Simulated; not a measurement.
Run report: Cu5O, single-point calculation

- system: Cu5O (slab, 6 atoms in the cell)
- method: DFT, PBEsol, plane waves, PAW, no spin polarisation

The structure derives from an entry of the Crystallography Open Database. Figures and captions count atoms from 1; the log counts them from 0 in places.

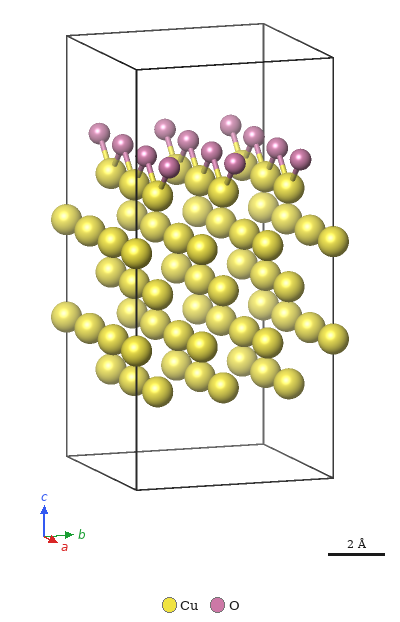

Figure 1. The structure (ball-and-stick view of the 3 × 3 repeat of the cell, with the vacuum cut short, seen slightly off an axis).

**Input**
```yaml
crystal:
  lattice:
    - [2.5196845177, 0.0, 0.0]
    - [0.0, 2.5196845177, 0.0]
    - [0.0, 0.0, 26.1267440356]
  atoms:
    - { symbol: Cu, position: [0.5, 0.5, 0.325337133] }
    - { symbol: Cu, position: [0.0, 0.0, 0.3935310881] }
    - { symbol: Cu, position: [0.5, 0.5, 0.4618701367] }
    - { symbol: Cu, position: [0.0, 0.0, 0.5304809931] }
    - { symbol: Cu, position: [0.5, 0.5, 0.6006026213] }
    - { symbol: O, position: [0.0, 0.5, 0.6486821702] }
basis:
  ecutwfc: 420
kpoints:
  mp_grid: { grid: [16, 16, 1] }
hamiltonian:
  xc: pbesol
scf:
  occupations: { method: gaussian, width: 0.1 }
output:
  forces: true
  eigenvalues: true
efield:
  axis: 3
  dipole_correction: true
  ramp_width: 0.04
```

Hardware: 1 thread of Intel Xeon (Granite Rapids), 64 GiB of memory available, shared host.

Launched with:
```bash
dft run input.yaml --threads 1 --pin off --max-ram 2560MiB --backend cpu --events-out ev --progress --plain --runs-dir out
```

**What the program printed**
```
Engine: dft, x86_64-unknown-linux-gnu
Pseudopotentials: kind: paw
Pseudopotential: Cu, paw, valence charge 19, recommended cutoff 420 eV (normal), Cu.paw
Pseudopotential: O, paw, valence charge 6, recommended cutoff 420 eV (normal), O.paw
Functional definition: PBEsol
  exchange = pbesol_x
  correlation = pbesol_c
Crystal: 6 atoms, lattice volume = 165.874 Å³
Basis set: ecut = 420 eV, 3215 PW (Γ), exchange–correlation on 36×36×360 points (8 copies of the dense FFT grid, shifted against one another)
Bands: 61, of which v1, the nominal top of the filled ones, is band 51 counted from 1 (50 counted from 0)
Symmetry: 4 space group operations
Space group: Pmm2 (ITA 25), of the structure as read, at distance tolerance 5.5e-5 Å
k-points: 81 of 256
Non-local potential: Cu, projectors of the file, l = 0: 3, l = 1: 2, l = 2: 3, l = 3: 1
Non-local potential: O, projectors of the file, l = 0: 2, l = 1: 2, l = 2: 1
PAW form: soft (Blöchl's): semilocal exchange-correlation on the pseudo side does not see the compensation charge
PAW frozen core: Cu, regenerated for the run's functional, and the local potential with it (the file was generated under x = pbe(κ = 0.804, μ = 0.2195149727645171), c = pbe(β = 0.06672455060314922))
PAW frozen core: O, regenerated for the run's functional, and the local potential with it (the file was generated under x = pbe(κ = 0.804, μ = 0.2195149727645171), c = pbe(β = 0.06672455060314922))
PAW one-centre angular grid: Cu, 590 points (default); XC on 64 Gauss nodes
PAW one-centre angular grid: O, 110 points (default); XC on 64 Gauss nodes
Initial density: superposition of atomic densities (neutral atoms: chi_scale 0, normalization atom), corrected by the library's trained network
Initial wavefunctions: pseudopotential atomic-orbital guess
Functional: x = pbesol(κ = 0.804, μ = 0.12345679012345678), c = pbesol(β = 0.046)
SCF iter   1: F=—  HF=-33500.863682 eV  |F-HF|=—  |Δ(HF+E_count)|=         —  Δρ=1.87e-2  dr2=1.81e0  ethr=1.77e-3  p=-0.132 e·Å  D=-1.44e-1 V/Å  ΔV_dip=3.77 eV  dr2_dipole=6.77e-1  V_vac-E_F(+/−)=8.19/4.42 eV  ⟨swp⟩=9.6  Hψ=24396  notcnv=0  defer=106
efield: sawtooth ramp at fractional position 0.9670 (placed from the atoms, in the widest stretch of the axis that holds none; the zero of the levels goes with the place), width 0.0400; the density the first Hamiltonian is built on has a dipole p = -0.132 e·Å; the dipole correction subtracts the counter field D = -1.44e-1 V/Å, which shifts the + side's vacuum level by +3.77 eV against the − side's; the planar-averaged density in the ramp window peaks in size at 3.8e-5 e/Å³
preconditioner: auto → LDOS  [metal: Δε(μ)=0.007 eV  Ē_g=9.437 eV  σ=0.100 eV  W_gap=0.04  n_scr=32 (ndim 8)  ℏωp=22.5 eV  f_vac=0.583  D(μ)=2.84/eV (n_scr^D=14)  β→1.0]
SCF iter   2: F=—  HF=-33501.053012 eV  |F-HF|=—  |Δ(HF+E_count)|=   1.89e-1  Δρ=3.32e-2  dr2=1.01e0  ethr=1.77e-3  p=-0.121 e·Å  D=-1.32e-1 V/Å  ΔV_dip=3.45 eV  dr2_dipole=9.96e-3  V_vac-E_F(+/−)=8.27/4.82 eV  ⟨swp⟩=2.4  Hψ=8672  notcnv=0  defer=328
SCF iter   3: F=—  HF=-33500.858972 eV  |F-HF|=—  |Δ(HF+E_count)|=   1.94e-1  Δρ=1.71e-2  dr2=2.62e-1  ethr=1.00e-3  p=-0.123 e·Å  D=-1.34e-1 V/Å  ΔV_dip=3.50 eV  dr2_dipole=1.10e-3  V_vac-E_F(+/−)=8.25/4.75 eV  ⟨swp⟩=2.1  Hψ=6794  notcnv=0  defer=324
SCF iter   4: F=—  HF=-33500.790417 eV  |F-HF|=—  |Δ(HF+E_count)|=   6.86e-2  Δρ=3.21e-3  dr2=2.11e-2  ethr=2.60e-4  p=-0.123 e·Å  D=-1.35e-1 V/Å  ΔV_dip=3.52 eV  dr2_dipole=5.52e-3  V_vac-E_F(+/−)=8.21/4.69 eV  ⟨swp⟩=2.9  Hψ=9599  notcnv=0  defer=312
SCF iter   5: F=—  HF=-33500.788339 eV  |F-HF|=—  |Δ(HF+E_count)|=   2.08e-3  Δρ=8.20e-4  dr2=9.81e-4  ethr=2.09e-5  p=-0.123 e·Å  D=-1.34e-1 V/Å  ΔV_dip=3.50 eV  dr2_dipole=3.75e-5  V_vac-E_F(+/−)=8.21/4.71 eV  ⟨swp⟩=2.1  Hψ=7137  notcnv=0  defer=308
SCF iter   6: F=—  HF=-33500.789006 eV  |F-HF|=—  |Δ(HF+E_count)|=   6.67e-4  Δρ=6.17e-4  dr2=4.12e-4  ethr=9.72e-7  p=-0.123 e·Å  D=-1.34e-1 V/Å  ΔV_dip=3.50 eV  dr2_dipole=4.94e-10  V_vac-E_F(+/−)=8.21/4.72 eV  ⟨swp⟩=2.5  Hψ=9275  notcnv=0  defer=308
SCF iter   7: F=—  HF=-33500.789059 eV  |F-HF|=—  |Δ(HF+E_count)|=   5.31e-5  Δρ=2.56e-4  dr2=7.53e-5  ethr=4.08e-7  p=-0.123 e·Å  D=-1.34e-1 V/Å  ΔV_dip=3.49 eV  dr2_dipole=6.95e-6  V_vac-E_F(+/−)=8.22/4.72 eV  ⟨swp⟩=2.5  Hψ=7358  notcnv=0  defer=308
SCF iter   8: F=—  HF=-33500.789008 eV  |F-HF|=—  |Δ(HF+E_count)|=   5.15e-5  Δρ=1.12e-4  dr2=2.85e-5  ethr=7.46e-8  p=-0.122 e·Å  D=-1.34e-1 V/Å  ΔV_dip=3.49 eV  dr2_dipole=7.91e-6  V_vac-E_F(+/−)=8.22/4.73 eV  ⟨swp⟩=2.5  Hψ=8293  notcnv=0  defer=312
SCF iter   9: F=—  HF=-33500.789007 eV  |F-HF|=—  |Δ(HF+E_count)|=   1.32e-6  Δρ=3.62e-5  dr2=3.15e-6  ethr=2.82e-8  p=-0.122 e·Å  D=-1.34e-1 V/Å  ΔV_dip=3.49 eV  dr2_dipole=4.25e-7  V_vac-E_F(+/−)=8.22/4.73 eV  ⟨swp⟩=1.8  Hψ=5510  notcnv=0  defer=312
SCF iter  10: F=—  HF=-33500.789008 eV  |F-HF|=—  |Δ(HF+E_count)|=   1.82e-6  Δρ=2.41e-5  dr2=1.30e-6  ethr=3.12e-9  p=-0.122 e·Å  D=-1.34e-1 V/Å  ΔV_dip=3.49 eV  dr2_dipole=1.32e-11  V_vac-E_F(+/−)=8.22/4.73 eV  ⟨swp⟩=2.1  Hψ=6946  notcnv=0  defer=312
SCF iter  11: F=—  HF=-33500.789009 eV  |F-HF|=—  |Δ(HF+E_count)|=   5.77e-7  Δρ=7.87e-6  dr2=1.01e-7  ethr=1.28e-9  p=-0.122 e·Å  D=-1.34e-1 V/Å  ΔV_dip=3.49 eV  dr2_dipole=5.15e-9  V_vac-E_F(+/−)=8.22/4.73 eV  ⟨swp⟩=2.0  Hψ=6223  notcnv=0  defer=312
SCF iter  12: F=-33500.789009 eV  HF=-33500.789009 eV  |F-HF|=2.56e-7  |Δ(HF+E_count)|=   1.73e-7  Δρ=4.23e-6  dr2=3.41e-8  ethr=9.90e-11  p=-0.122 e·Å  D=-1.34e-1 V/Å  ΔV_dip=3.49 eV  dr2_dipole=4.96e-9  V_vac-E_F(+/−)=8.22/4.73 eV  ⟨swp⟩=14.8  Hψ=25005  notcnv=0
SCF 1 converged in 12 iterations: F = -33500.789009 eV  dr2 = 3.41e-8
  greatest PAW one-centre occupation: 1.000 electrons in one spin orbital (limit 2), on the Cu atom at site 0 (counted from 0), in its partial waves of l = 0
```

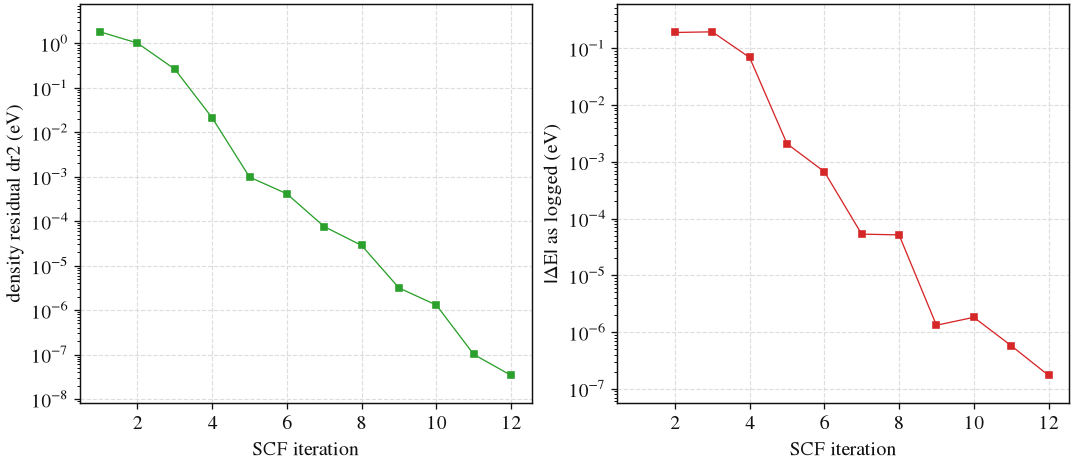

Figure 2. Convergence of the self-consistent field: density residual dr2 and size of the energy change against the SCF iteration. The residual falls at every step.

```
SCF converged after 12 iterations
Free energy (F): -33500.789009 eV
Harris-Foulkes:  -33500.789009 eV  (|F-HF|=2.56e-7)
Internal energy: -33500.772521 eV  (E = F + TS)
E sigma→0 (E₀):  -33500.780765 eV
Entropy (-TS):   -0.016488 eV (-2.748 meV/atom)
Fermi energy:    2.255816 eV
Dipole field:    D = -0.133422 V/Å  (p = -0.122305 e·Å, saw-weighted, corrected)
Work function:   Φ+ = 8.2194 eV   Φ− = 4.7336 eV
Levels:          The Fermi level and band energies are counted from a zero that moves with the ramp; work functions are not
--- Per-component energies (eV) ---
  E_band       = -3214.075676
  E_kinetic    = 1670.961566
  E_local      = -277681.715697  (includes V_loc(G=0)·N_el)
  E_nonlocal   = 2001.892877
  E_hartree    = 136869.252519
  E_xc         = -516.609630
  E_vxc        = -668.551379  (∫ρ·V_xc dr)
  E_paw        = -8277.057026  (= ΣΔE_a)
  E_vpaw       = -2270.416022  (= ΣTr[D̂ρ^β])
  E_aug_tail   = 0.003438  (compensation charges beyond the density's cutoff)
  E_efield     = 0.008159  (sawtooth field / dipole correction)
  E_vefield    = -4.763744  (∫n·V_field dr)
  E_ewald      = 112431.424974
  E_core_change = 1.066299  (= ΣΔE_core)
  E_smearing   = -0.016488  (= −TS)
  E_closure    = -0.000000  (closes the sum)
  Σ components = -33500.789009   (vs F -33500.789009, Δ=0.00e0)
--- Forces (eV/Å), atoms counted from 1 ---
  atom   1  Cu     0.00000000     0.00000000     0.21085498
  atom   2  Cu    -0.00000000     0.00000000    -0.20958646
  atom   3  Cu     0.00000000     0.00000000     0.00793049
  atom   4  Cu    -0.00000000     0.00000000    -0.01789674
  atom   5  Cu    -0.00000000     0.00000000    -0.01632272
  atom   6  O      0.00000000     0.00000000     0.02500399
  max |Σ_I F_I| component: 1.64e-5 eV/Å
--- Band table (eV; the first three rows and the last of 81) ---
  k-point 0: bands = ["-110.9072", "-110.0948", "-110.0729", "-110.0560", "-109.6103", "-68.5506", "-68.5463", "-68.0677", "-67.6402", "-67.6030", "-67.5897", "-67.5854", "-67.5728", "-67.5580", "-67.5485", "-67.5361", "-67.5357", "-67.1277", "-67.1264", "-67.1038", "-16.5067", "-7.0385", "-5.8275", "-4.3278", "-3.4623", "-2.7715", "-2.6904", "-2.5750", "-2.1728", "-1.7250", "-1.2239", "-1.1529", "-0.9004", "-0.6997", "-0.6886", "-0.6625", "-0.3427", "-0.2507", "-0.2445", "-0.1991", "-0.0209", "0.1252", "0.1837", "0.3169", "0.3291", "0.3576", "0.5365", "0.7565", "0.7607", "0.8112", "1.2663", "2.2887", "2.8728", "2.9622", "6.8960", "8.2066", "9.1011", "10.0525", "10.6919", "11.4704", "12.8344"]
  k-point 1: bands = ["-110.9070", "-110.0946", "-110.0726", "-110.0558", "-109.6101", "-68.5503", "-68.5461", "-68.0702", "-67.6395", "-67.6041", "-67.5894", "-67.5873", "-67.5725", "-67.5617", "-67.5474", "-67.5380", "-67.5361", "-67.1290", "-67.1275", "-67.1036", "-16.4746", "-6.9428", "-5.7405", "-4.2664", "-3.4148", "-2.7146", "-2.6835", "-2.5340", "-2.1465", "-1.7090", "-1.2555", "-1.1719", "-0.8804", "-0.7569", "-0.6823", "-0.6724", "-0.3817", "-0.2746", "-0.2496", "-0.1966", "-0.0221", "0.1065", "0.1225", "0.2048", "0.4147", "0.4147", "0.5031", "0.6684", "0.7479", "0.8065", "1.4138", "2.1940", "2.8834", "3.1857", "6.9880", "8.2938", "9.1943", "10.1427", "10.7720", "11.5567", "12.9124"]
  k-point 2: bands = ["-110.9064", "-110.0939", "-110.0718", "-110.0555", "-109.6095", "-68.5497", "-68.5455", "-68.0774", "-67.6376", "-67.6079", "-67.5921", "-67.5884", "-67.5717", "-67.5698", "-67.5473", "-67.5435", "-67.5362", "-67.1362", "-67.1270", "-67.1030", "-16.3817", "-6.6589", "-5.4854", "-4.0976", "-3.2766", "-2.6638", "-2.5560", "-2.4195", "-2.0697", "-1.6683", "-1.3963", "-1.1696", "-0.9032", "-0.7982", "-0.7059", "-0.6705", "-0.4625", "-0.4002", "-0.2750", "-0.2612", "0.0210", "0.0722", "0.0736", "0.1115", "0.3378", "0.4036", "0.4932", "0.6997", "0.7043", "0.8050", "1.5772", "2.1354", "2.9134", "3.7316", "7.2626", "8.5521", "9.4504", "10.4141", "11.0051", "11.8157", "13.0110"]
  k-point 80: bands = ["-110.8959", "-110.0825", "-110.0597", "-110.0474", "-109.5989", "-68.6118", "-68.5364", "-68.1268", "-67.6571", "-67.6508", "-67.6360", "-67.6200", "-67.6033", "-67.5957", "-67.5858", "-67.5810", "-67.5700", "-67.1887", "-67.1874", "-67.0938", "-14.8059", "-3.5161", "-3.4462", "-2.5994", "-2.5424", "-2.4188", "-2.2822", "-2.1425", "-2.0798", "-1.9465", "-1.7244", "-1.4832", "-1.2858", "-0.6748", "-0.4005", "-0.1223", "-0.0285", "0.2648", "0.2772", "0.4249", "0.4706", "0.6585", "0.7127", "0.7797", "0.8103", "0.8211", "1.0134", "1.2111", "1.3008", "4.3885", "4.7273", "6.1063", "6.8747", "8.3091", "9.4854", "9.7959", "9.8400", "10.2542", "10.4895", "10.7790", "11.3488"]
```

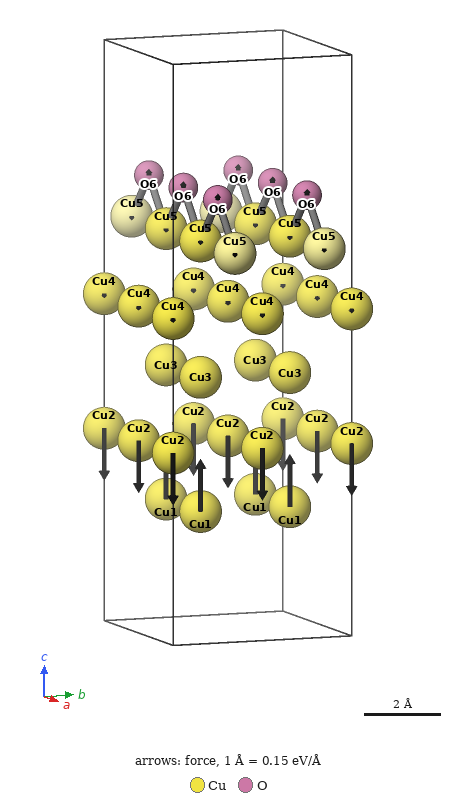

Figure 3. Forces on the atoms as black arrows (ball-and-stick view of the 2 × 2 repeat of the cell, with the vacuum cut short, seen slightly off an axis; neighbours outside the cell are drawn fainter; atoms are numbered from 1 in the order of the input); the smallest are left out. The largest act on Cu1, Cu2 (0.21 eV/Å). The geometry is not a stationary point of this energy.

**Results in brief**

```csv
quantity,value
outcome,converged
electrons treated,101
free energy,−33500.7890 eV
Fermi energy,2.256 eV
gap on the k-point mesh,none (metallic)
largest force (length of the vector),0.211 eV/Å
wall time,46 s
peak memory,0.77 GiB
```

Settings chosen away from the usual ones: kpoints.mp_grid.grid set to [16, 16, 1] (from [11, 11, 1]). The run has no spin polarisation, so a magnetic state may lie lower.
